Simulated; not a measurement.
# BAs: which phonons feel the volume

BAs in the cubic space group F4̄3m, a = 4.775 Å. Phonons computed with PBE+D3(BJ) in Quantum ESPRESSO and phonopy from the forces in 3 × 3 × 3 supercells with displaced atoms (a plane-wave cutoff of 544 eV and 9 × 9 × 9 k-points for the unit cell).

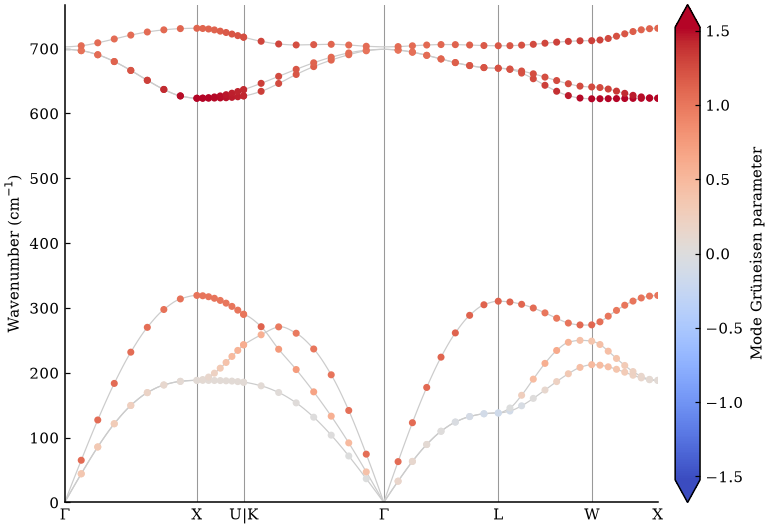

The Grüneisen parameter of a mode, −d ln ω / d ln V, tells how its frequency responds to a change of volume; here it comes from phonons at 98.5 and 101.5 % of the volume. Apart from Γ itself it runs on this path from −0.15 (at L, 138 cm⁻¹) to 1.53 (at W, 623 cm⁻¹).

Wall times in the study that this comes from, which may hold more runs than are used here (PBE+D3(BJ), BAs, cutoff 40 Ry), on shared hosts:

| program | run | atoms | k-mesh | supercell | hardware | runs | wall time |
| --- | --- | --- | --- | --- | --- | --- | --- |
| Quantum ESPRESSO's pw.x | SCF | 2 | 6×6×6 | – | 8 MPI ranks of Arm Neoverse V2 | 1 | 1.2 s |
| Quantum ESPRESSO's pw.x | cell relaxation | 2 | 10×10×10 | – | 8 MPI ranks of Arm Neoverse V2 | 1 | 3.8 s |
| Quantum ESPRESSO's pw.x | SCF | 2 | 12×12×12 | – | 8 MPI ranks of Arm Neoverse V2 | 6 | 1.9 to 2.6 s each |
| Quantum ESPRESSO's d3hess.x | Hessian of the dispersion term | 2 | 12×12×12 | – | 1 thread of Arm Neoverse V2 | 6 | 1.9 to 2.1 s each |
| Quantum ESPRESSO's ph.x | phonons by linear response | 2 | 12×12×12 | – | 8 MPI ranks of Arm Neoverse V2 | 6 | 16 to 24 s each |
| Quantum ESPRESSO's pw.x | SCF | 54 in the unit cell | 3×3×3 | 3×3×3 | 4 MPI ranks of Arm Neoverse V2 | 7 | 11 to 13 min each |

Each time is that of one step. Some steps read the files of earlier runs, which need not all be listed here.

[This study's Quantum ESPRESSO runs used version 7.5.]
